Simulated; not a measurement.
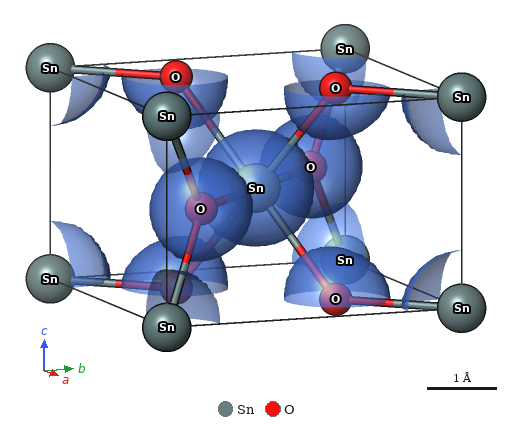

Figure. SnO$_{2}$. Isosurface of the valence electron density at 1 e/Å³ (blue), seen slightly off an axis. Sticks mark near contacts.

Space group P4₂/mnm; a point of a scan over the structure, not its minimum; changed on purpose from its base cell (mode 4 frozen in at +0.000 Å, equal normal strain along x, y and z -0.0250); computed pressure about 20 GPa in this cell; PAW files of the earlier set (soft_1).

Theory: DFT LDA, scalar-relativistic, plane waves, PAW.

Q: What does this surface tell about the bonding?

A: At this value the density breaks into separate islands; it holds about 70 % of the electrons treated as valence (semicore included). It bridges none of the near contacts. It is pinched off along the sampled Sn–O (1.99 Å) contacts. On the grid the lowest density along these lines, outside the cores, is 0.73 e/Å³ (Sn–O, 1.99 Å).

Q: Does the calculation give a band gap?

A: It is gapped, with a Kohn–Sham gap of 2.1 eV on the k-point mesh (the band edges may lie off the mesh, which would make the gap smaller).

Time and hardware: the LDA single point behind this (6 atoms in its input) took 12 s of wall time on 2 threads of Arm Neoverse N1, with a peak memory of 0.39 GiB. The host was shared, so the time is rough. The program was a development build.
